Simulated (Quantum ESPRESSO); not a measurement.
# CdSe: electron bands

CdSe, cubic, space group F4̄3m (No. 216), with a = 6.141 Å. These bands were taken from a PBE calculation by Quantum ESPRESSO (a plane-wave cutoff of 1279 eV). Dots are the computed points. Zero is the top of the valence band.

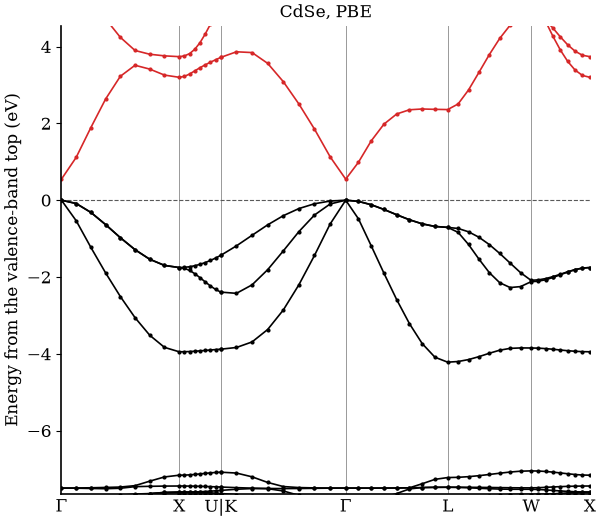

**Where on the path does the valence band peak?** At Γ.

**Where is the bottom of the conduction band?** At Γ.

**Is the gap on this path direct, and how large is it?** Direct, 0.55 eV.

Gaps from PBE tend to fall short of measured ones, often by a third or more. The run leaves out spin–orbit coupling, which splits some of these bands by up to a few tenths of an eV.

Measured cost of this study's runs, whether or not they are used above (Quantum ESPRESSO's pw.x, PBE, CdSe, 2 atoms, cutoff 94 Ry), all on 4 MPI ranks of Arm Neoverse V1, shared host:

| run | k-mesh | wall time |
| --- | --- | --- |
| SCF | 6×6×6 | 15 s |
| bands at fixed density | – | 13 s |

Each time is that of one step. Some steps read the files of earlier runs, which need not all be listed here.

[This study's Quantum ESPRESSO runs used version 7.5.]
